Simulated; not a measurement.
**Pt_B in BP (F-43m): charge-transition levels and formation energies**

Wanted: the transition levels of a substitutional impurity in BP (F-43m), from a cell of 54 host atoms with 1 B taken out and 1 Pt put in.

Calculated with an electronic-structure code; place-levels on r2SCAN runs: charge-transition levels and formation energies with image-charge correction and potential alignment at the atomic sites; PAW set soft_1.

### Step 1. The structure

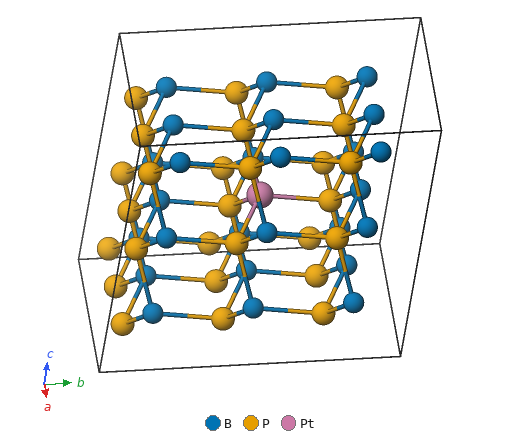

Start, viewed slightly off an axis; boron blue, phosphorus orange, platinum pink.

The cell holds 54 atoms: 26 B, 27 P and 1 Pt. Cell: a = 9.623 Å, b = 9.623 Å, c = 9.623 Å, α = 60.0°, β = 60.0°, γ = 60.0°. It derives from BP (space group F-43m). Nearest the centre at fractional (0.667, 0.333, 0.667): Pt47 at 0.00 Å, P22 at 1.96 Å, P40 at 1.96 Å, P24 at 1.96 Å, P28 at 1.96 Å, B41 at 3.21 Å, B35 at 3.21 Å, B29 at 3.21 Å.

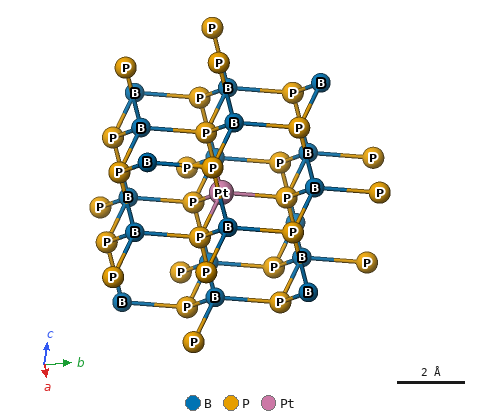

The atoms within 5 Å of the centre.

The host's dielectric constants go in as inputs: 9.31 for the electrons alone, 9.42 with the ions, computed on the host (DFPT, PBEsol, on the r2SCAN cell), and a cell off the functional's own equilibrium shifts the ionic part.

The cell's shortest repeat is 9.6 Å.

### Step 2. Charge states

A transition level is the Fermi level at which two charge states cost the same, so each charge needs its own total energy, at its own relaxed structure.

Each atom starts 0.05 Å or so off its site in a random direction: a symmetric start keeps its symmetry, and would miss off-centre moves and Jahn–Teller distortions. Forces are taken on a 2×2×2 shifted mesh. The cell holds 1 electron more than the neutral one, with a uniform background that keeps it neutral on the whole.

The sampling was tested on the host first: at the k-points planned (1x1x1 shifted 0.25 0.25 0.25) its energy lies 0.152 eV an atom from the dense-mesh value, so the final energies take a denser sampling.

One of the inputs; charge, spin and start change from state to state.

Input file qm1.relax/input.yaml:

```yaml
crystal:
  lattice:
    - [0.0, 6.80455623, 6.80455623]
    - [6.80455623, 0.0, 6.80455623]
    - [6.80455623, 6.80455623, 0.0]
  atoms:
    - { symbol: B, position: [0.0, 0.0, 0.0] }
    - { symbol: P, position: [0.25, 0.25, 0.25] }
[... 2 atom lines left out ...]
    - { symbol: B, position: [0.0, 0.0, 0.66666667] }
    - { symbol: P, position: [0.25, 0.25, 0.91666667] }
[... 2 atom lines left out ...]
    - { symbol: B, position: [0.0, 0.33333333, 0.33333333] }
    - { symbol: P, position: [0.25, 0.58333333, 0.58333333] }
    - { symbol: B, position: [0.0, 0.33333333, 0.66666667] }
[... 10 atom lines left out ...]
    - { symbol: P, position: [0.58333333, 0.25, 0.58333333] }
[... 1 atom line left out ...]
    - { symbol: P, position: [0.58333333, 0.25, 0.91666667] }
    - { symbol: B, position: [0.33333333, 0.33333333, 0.0] }
    - { symbol: P, position: [0.58333333, 0.58333333, 0.25] }
[... 1 atom line left out ...]
    - { symbol: P, position: [0.58333333, 0.58333333, 0.58333333] }
    - { symbol: B, position: [0.33333333, 0.33333333, 0.66666667] }
[... 5 atom lines left out ...]
    - { symbol: B, position: [0.33333333, 0.66666667, 0.66666667] }
[... 1 atom line left out ...]
    - { symbol: B, position: [0.66666667, 0.0, 0.0] }
[... 2 atom lines left out ...]
    - { symbol: P, position: [0.91666667, 0.25, 0.58333333] }
    - { symbol: B, position: [0.66666667, 0.0, 0.66666667] }
[... 1 atom line left out ...]
    - { symbol: B, position: [0.66666667, 0.33333333, 0.0] }
[... 1 atom line left out ...]
    - { symbol: B, position: [0.66666667, 0.33333333, 0.33333333] }
[... 1 atom line left out ...]
    - { symbol: Pt, position: [0.66666667, 0.33333333, 0.66666667] }
[... 3 atom lines left out ...]
    - { symbol: B, position: [0.66666667, 0.66666667, 0.33333333] }
[... 1 atom line left out ...]
    - { symbol: B, position: [0.66666667, 0.66666667, 0.66666667] }
    - { symbol: P, position: [0.91666667, 0.91666667, 0.91666667] }
  host:
    repeats: [3, 3, 3]
    atoms:
      - { symbol: B, position: [0.0, 0.0, 0.0] }
      - { symbol: P, position: [0.75, 0.75, 0.75] }
total_charge: -1
basis:
  ecutwfc: 500
  xc_grid: 2
hamiltonian:
  xc: r2scan
  pseudopotentials: { kind: paw, paw: { folder: soft_1 } }
kpoints:
  mp_grid: { grid: [2, 2, 2], shift: [0.5, 0.5, 0.5] }
scf:
  occupations: { method: fixed }
  max_iter: 80
output:
  forces: true
  charged_corrections:
    epsilon: 9.31
    static_epsilon: 9.42
    defect_position: [0.666667, 0.333333, 0.666667]
relax:
  f_tol: 0.02
  max_steps: 80
  random_displacement: { amplitude: 0.05, seed: 3085 }
checkpoint:
  write: "../qm1.relax.run"
  compress: false
  write_wavefunctions: true
  write_every: 100000
```

Started as:

```
$ dft run input.yaml --threads 4 --pin off --max-ram 7536MiB --backend cpu --events-out ev --progress --plain --runs-dir out
```

The run of this state that the levels use, under r2SCAN:

Input file qm1.point/input.yaml:

```yaml
crystal:
  checkpoint: "../qm1.relax.run"
  host: checkpoint
total_charge: -1
basis:
  ecutwfc: 500
  xc_grid: 2
hamiltonian:
  xc: r2scan
  pseudopotentials: { kind: paw, paw: { folder: soft_1 } }
kpoints:
  mp_grid: { grid: [2, 2, 2], shift: [0.5, 0.5, 0.5] }
scf:
  occupations: { method: fixed }
  max_iter: 80
output:
  forces: true
  eigenvalues: true
  charged_corrections:
    epsilon: 9.31
    static_epsilon: 9.42
    defect_position: [0.666667, 0.333333, 0.666667]
  eigenstates: { localisation: true }
  populations: true
  band_densities: [{ bands: [v1, v1] }, { bands: [c1, c1] }]
  write_density: true
  write_potential: true
  volumetric_format: npy
checkpoint:
  read: "../qm1.relax.run"
  write: "../qm1.point.run"
  compress: false
  write_wavefunctions: false
  write_every: 100000
```

Relaxations under r2SCAN at a 2×2×2 shifted mesh; times on 4 threads of Arm Neoverse V2, shared host:

```
charge  moment (μB)  occupations    outcome  steps  largest displacement against the far atoms (Å)     time
    −1            0        fixed  converged     10                                            0.35  3.9 min
     0            1        fixed  converged      8                                            0.27  7.2 min
    +1            0        fixed  converged      5                                            0.27  2.2 min
    −1            2        fixed  converged      6                                            0.24  5.4 min
    +1            2        fixed  converged      8                                            0.31  6.6 min
```

Single points under r2SCAN at a 2×2×2 shifted mesh; times on 4 threads of Arm Neoverse V2, shared host:

```
charge  moment (μB)  occupations    outcome  time
    −1            0        fixed  converged  23 s
     0            1        fixed  converged  47 s
    +1            0        fixed  converged  22 s
    −1            2        fixed  converged  49 s
    +1            2        fixed  converged  55 s
```

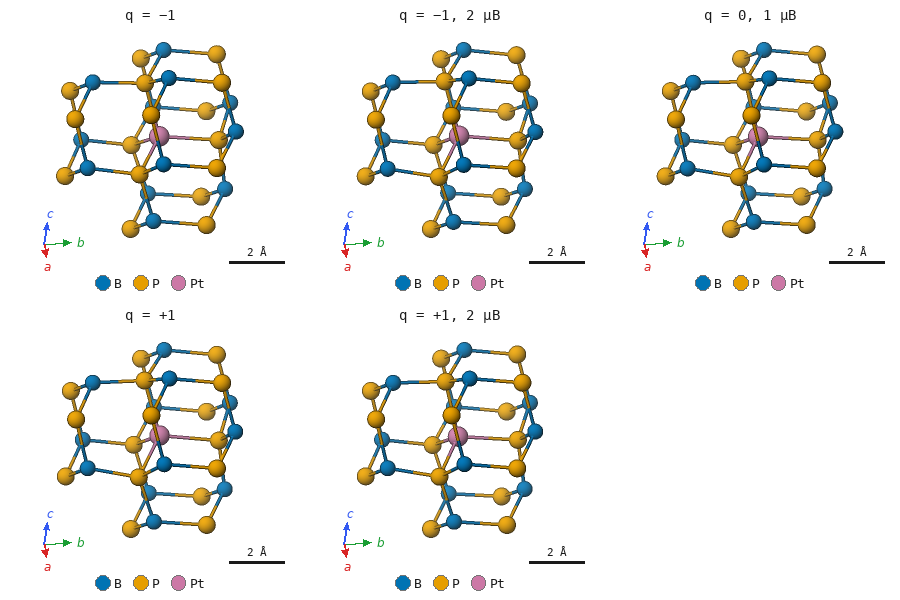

The structures near the centre after relaxation with r2SCAN, by charge.

Distances (Å) from Pt47 to the nearest atoms after relaxation with r2SCAN:

```
charge  moment (μB)      1.      2.      3.      4.      5.      6.
    −1            0  P 2.19  P 2.19  P 2.20  P 2.20  B 3.15  B 3.15
    −1            2  P 2.19  P 2.19  P 2.19  P 2.20  B 3.21  B 3.22
     0            1  P 2.20  P 2.20  P 2.20  P 2.21  B 3.21  B 3.21
    +1            0  P 2.21  P 2.21  P 2.21  P 2.23  B 3.20  B 3.20
    +1            2  P 2.21  P 2.22  P 2.22  P 2.22  B 3.20  B 3.20
```

### Step 3. Placing the levels, r2SCAN

A charged cell interacts with its images and the background, and its potential has another zero than the host's. place-levels removes the first by a point-charge model, screened by the static dielectric constant since the ions have relaxed around the charge, and the second by comparing potentials at atoms far from the defect.

The host is a run of the defect-free crystal in the same cutoffs, grids and k-points, so that basis and sampling errors cancel in part in the differences. The host is run in a cell of 2 atoms on a matching mesh. Its band edges are searched through the zone by a band path, so the gap is smaller than, or equal to, that on the mesh. Chemical potentials are energies per atom of B (alpha-rhombohedral (B12)) and Pt (fcc), run with the same functional and cutoff.

Input file levels.point.yaml:

```yaml
host:
  run: host.point.run
states: [qm1.point.run, q0_M1.point.run, qp1.point.run, qm1_M2.point.run, qp1_M2.point.run]
geometry_from:
  qm1.point.run: qm1.relax.run
  q0_M1.point.run: q0_M1.relax.run
  qp1.point.run: qp1.relax.run
  qm1_M2.point.run: qm1_M2.relax.run
  qp1_M2.point.run: qp1_M2.relax.run
  host.point.run: host.relax.run
chemical_potentials:
  B:
    energy: -156.554104
    dataset: <sha256 of the dataset>
  Pt:
    energy: -12538.255568
    dataset: "<sha256 of the dataset>"
epsilon: 9.31
static_epsilon: 9.42
vertical:
  - { from: qm1.point.run, to: qm1.point_neutral.run }
  - { from: qp1.point.run, to: qp1.point_neutral.run }
  - { from: qm1_M2.point.run, to: qm1_M2.point_neutral.run }
  - { from: qp1_M2.point.run, to: qp1_M2.point_neutral.run }
```

Started as:

```
$ dft place-levels levels.point.yaml -- --threads 4 --pin off --max-ram 7536MiB
```

Numbers of over 12 decimals in the logs are rounded to 6 here.

Output:

```text
[... repeated set-up lines and file paths are left out, and long positions are rounded to six places ...]
(+1/0) 0.742 eV above the valence edge, 0.665 eV under the conduction edge
(0/-1) 1.388 eV above the valence edge, 0.019 eV under the conduction edge
formation energy of charge +1: +2.813 eV with the Fermi level at the valence edge
formation energy of charge 0: +3.556 eV with the Fermi level at the valence edge
formation energy of charge -1: +4.944 eV with the Fermi level at the valence edge
vertical -1 to 0: no energy, since no alignment is typed
  the change from vertical[0].from (qm1.point.run) to vertical[0].to (qm1.point_neutral.run): by its potential at epsilon 9.31 it stands at 0.624 0.300 0.623, with an rms radius of about 2.0 Å (1.0 1.4 1.0 Å across the planes of the cell's vectors); [...]
vertical +1 to 0: no energy, since no alignment is typed
  the change from vertical[1].from (qp1.point.run) to vertical[1].to (qp1.point_neutral.run): by its potential at epsilon 9.31 it stands at 0.625 0.293 0.628, with an rms radius of about 2.0 Å (1.0 1.1 1.3 Å across the planes of the cell's vectors); [...]
vertical -1 to 0: no energy, since no alignment is typed
  the change from vertical[2].from (qm1_M2.point.run) to vertical[2].to (qm1_M2.point_neutral.run): by its potential at epsilon 9.31 it stands at 0.627 0.294 0.627, with an rms radius of about 2.6 Å (1.7 1.4 1.4 Å across the planes of the cell's vectors); [...]
vertical +1 to 0: no energy, since no alignment is typed
  the change from vertical[3].from (qp1_M2.point.run) to vertical[3].to (qp1_M2.point_neutral.run): by its potential at epsilon 9.31 it stands at 0.623 0.288 0.620, with an rms radius of about 2.1 Å (1.2 1.2 1.2 Å across the planes of the cell's vectors); [...]
  edges by r2scan, gap 1.407 eV; the host is sampled to repeats of 19.25 Å
  the defect's cells are sampled to repeats of 19.25 Å, like sampling
  charge +1: -37138.7080 eV with its correction of +0.641 eV, at epsilon 9.42, aligned at sites: +0.3835 eV, mean over 19 atomic sites at or beyond 4.81 Å from the defect at [0.6667, 0.3333, 0.6667], with +0.000000 for the charge's moments and without [...]
  charge 0: +0.000 eV for its dipole among its images, +0.000 omitted
  charge -1: -37118.1189 eV with its correction of -0.233 eV, at epsilon 9.42, aligned at sites: +0.4909 eV, mean over 19 atomic sites at or beyond 4.81 Å from the defect at [0.6667, 0.3333, 0.6667], with +0.000000 for the charge's moments and without [...]
  charge +1: states[4] (qp1_M2.point.run) stands 0.467 eV higher, with a moment of 2.00 μB against 0.00
  charge -1: states[3] (qm1_M2.point.run) stands 0.021 eV higher, with a moment of 2.00 μB against 0.00
  of states[2] (qp1.point.run): its alignment with the host at atomic sites is doubtful: the mean over the far sites moves by -0.0977 eV from their farther parts to their nearer, more than 0.05 eV. [...]
  of states[1] (q0_M1.point.run): band_overlap_at_count; stability_check_not_made; of the run under geometry_from: band_overlap_at_count
  of states[0] (qm1.point.run): it parts from the run at its places by a charge that spreads by about 1.4 Å along one vector (1.4 Å or more is wide), by its potential at epsilon 9.31, taken for that of held ions (one typed too small widens it), where the cell [...]
  of states[4] (qp1_M2.point.run): its alignment with the host at atomic sites is doubtful: the mean over the far sites moves by -0.0868 eV from their farther parts to their nearer, more than 0.05 eV. [...]
  of states[3] (qm1_M2.point.run): it parts from the run at its places by a charge that spreads by about 1.7 Å along one vector (1.4 Å or more is wide), by its potential at epsilon 9.31, taken for that of held ions (one typed too small widens it), where the [...]
  of vertical[0].from (qm1.point.run): band_overlap_at_count; of the run under geometry_from: band_overlap_at_count; [...]
  of vertical[0].to (qm1.point_neutral.run): band_overlap_at_count; stability_check_not_made
  of vertical[1].to (qp1.point_neutral.run): band_overlap_at_count; stability_check_not_made
  of vertical[2].from (qm1_M2.point.run): stability_check_not_made; [...]
  of vertical[2].to (qm1_M2.point_neutral.run): it set out from the moments of a save, which an earlier run chose (saved_moments_taken); band_overlap_at_count; stability_check_not_made
  of vertical[3].from (qp1_M2.point.run): its moments are held at its close (magnetization.spin_locking), by a field of 0.140 eV a Bohr magneton, and its energy and levels are of the state that this holds: a run that lets them go can end lower; [...]
  of vertical[3].to (qp1_M2.point_neutral.run): it set out from the moments of a save, which an earlier run chose (saved_moments_taken); band_overlap_at_count; stability_check_not_made
```

Wall time 0.5 s (4 threads of Arm Neoverse V2, shared host).

Under r2SCAN the gap is 1.41 eV, (+1/0) 0.74, (0/−1) 1.39 eV.

Levels between the charges placed, in eV above the valence top:

```
        gap (eV)  (+1/0)  (0/−1)
r2SCAN      1.41    0.74    1.39
```

Corrections by state:

```
charge  moment (μB)  image terms and alignment (eV)  band filling (eV)  ε used  over the lowest of its charge, as the program ranks them, band filling apart (eV)
    +1          0.0                           0.641                  -    9.42                                                                              0.000
     0          1.0                           0.000                  -       -                                                                              0.000
    −1          0.0                          -0.233                  -    9.42                                                                              0.000
    +1          2.0                           0.649                  -    9.42                                                                              0.467
    −1          2.0                          -0.230                  -    9.42                                                                              0.021
```

The charged structures listed were also run neutral, and place-levels reads from each pair, by the potential or the spins, how wide the charge is by which they differ; that can be the carrier of either run.

```
charge  rms radius (Å)  spread where it is widest against the cell (Å)  wide from (Å)  reading
    +1             2.0                                            1.26           1.36   narrow
    −1             2.0                                            1.37           1.36     wide
```

The neutral runs of these pairs need not share the spin of the lowest neutral state, and very wide values only mean spread over the cell.

From the program's caveats on the states, each cut to its opening words:

- charge +1: its alignment with the host at atomic sites is doubtful: the mean over the far sites moves by -0.0977 eV from their farther parts to their nearer, more than [...]
- charge 0 (1 μB), −1, +1 (2 μB): filled levels lie above empty ones at the fixed electron count
- charge 0 (1 μB), +1 (2 μB), −1 (2 μB): flagged: stability check not made
- charge −1: it parts from the run at its places by a charge that spreads by about 1.4 Å along one vector (1.4 Å or more is wide), by its potential at epsilon 9.31, taken [...]
- charge −1: its alignment with the host at atomic sites is doubtful: the mean over the far sites moves by +0.1436 eV from their farther parts to their nearer, more than [...]
- charge +1 (2 μB): its alignment with the host at atomic sites is doubtful: the mean over the far sites moves by -0.0868 eV from their farther parts to their nearer, more than [...]
- charge +1 (2 μB): its moments are held at its close (magnetization.spin_locking), by a field of 0.140 eV a Bohr magneton, and its energy and levels are of the state that this [...]
- charge −1 (2 μB): it parts from the run at its places by a charge that spreads by about 1.7 Å along one vector (1.4 Å or more is wide), by its potential at epsilon 9.31, taken [...]
- charge −1 (2 μB): its alignment with the host at atomic sites is doubtful: the mean over the far sites moves by +0.1600 eV from their farther parts to their nearer, more than [...]

Chemical potentials of the elements' reference phases, run alike. Formation energies (elemental references), with the Fermi level at the valence top and at the conduction bottom (gap 1.41 eV):

```
charge  at valence top (eV)  at conduction bottom (eV)  correction included (eV)
    +1                 2.81                       4.22                      0.64
     0                 3.56                       3.56                      0.00
    −1                 4.94                       3.54                     -0.23
```

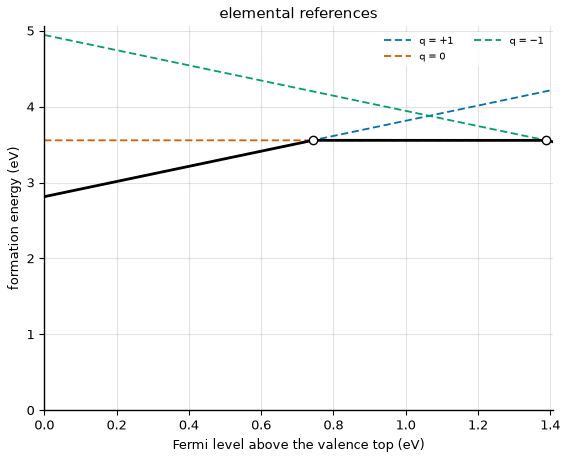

Formation energy against Fermi level; the thick line follows the lowest charge state and circles mark the transition levels.

(Part 1 of 2 ends here.)

[Logs are printed without paths, hosts, clocks, repeated set-up lines and the standing remarks that a program may print on its own settings, such as how far it seeks lower states.]

[Hosts, paths, dates, database ids (printed as entryN), source tags and the programs' standing remarks are cut or masked in the printed files.]

[Where a table of states has a column of steps, it counts the stored structures, which are thinned; the runs took as many ionic steps or more.]

[A defect's name tells the site on which it was built; relaxed atoms can leave that site.]

[For some hosts the program warned that the k-mesh of the response run may be too coarse for force constants and the static dielectric constant; such warnings are not shown here.]
